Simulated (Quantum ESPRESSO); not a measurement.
# Phonon branches of SiC

Moissanite 3C (SiC, space group F4̄3m, No. 216), a = 4.325 Å. The phonons were computed with LDA in Quantum ESPRESSO by density-functional perturbation theory on 4 × 4 × 4 wavevectors, at the computed lattice constants. The density of states beside it is slightly smoothed.

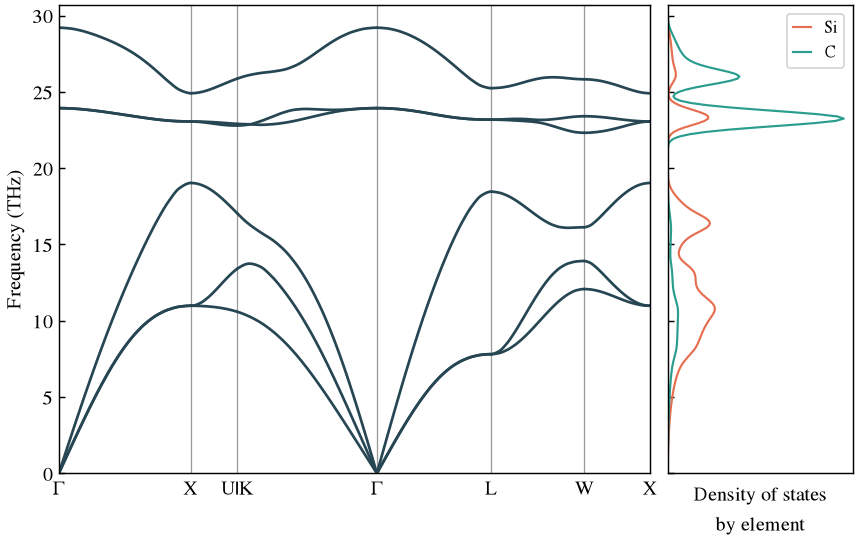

## Questions

1. What is the widest gap in the spectrum on these lines?
2. How many atoms does the primitive cell hold, judging by the number of branches?
3. What do the slopes of the acoustic branches at Γ tell?
4. Which of the acoustic branches coincide along a line from Γ?

## Answers

1. It runs from 19.03 to 22.32 THz, with three branches below it.
2. Two: there are 6 branches, three for each atom.
3. The slopes of the acoustic branches next to Γ give speeds of sound towards X of 8.1 km/s for the two transverse waves and 11.4 km/s for the longitudinal one.
4. Along Γ–X, for example, the two lowest branches coincide: they are the transverse acoustic pair, which reaches 10.98 THz at X.

Si has most of the kinetic energy under the gap (about 85 %), C over it (about 85 %).

Wall times in the study that this comes from, which may hold more runs than are used here (LDA, SiC, 2 atoms, k-mesh 12×12×12, cutoff 82 Ry), on shared hosts:

| program | run | q-mesh | hardware | wall time |
| --- | --- | --- | --- | --- |
| Quantum ESPRESSO's pw.x | SCF | – | 8 MPI ranks of Intel Xeon at 2.70GHz | 4.9 s |
| Quantum ESPRESSO's ph.x | phonons by linear response | 4×4×4 | 8 MPI ranks of Intel Xeon at 2.70GHz | 17 min |
| Quantum ESPRESSO's matdyn.x | phonon dispersion | 4×4×4 | 1 thread of Intel Xeon at 2.70GHz | 0.72 s |

Each time is that of one step. Some steps read the files of earlier runs, which need not all be listed here.

[This study's Quantum ESPRESSO runs used version 7.5.]
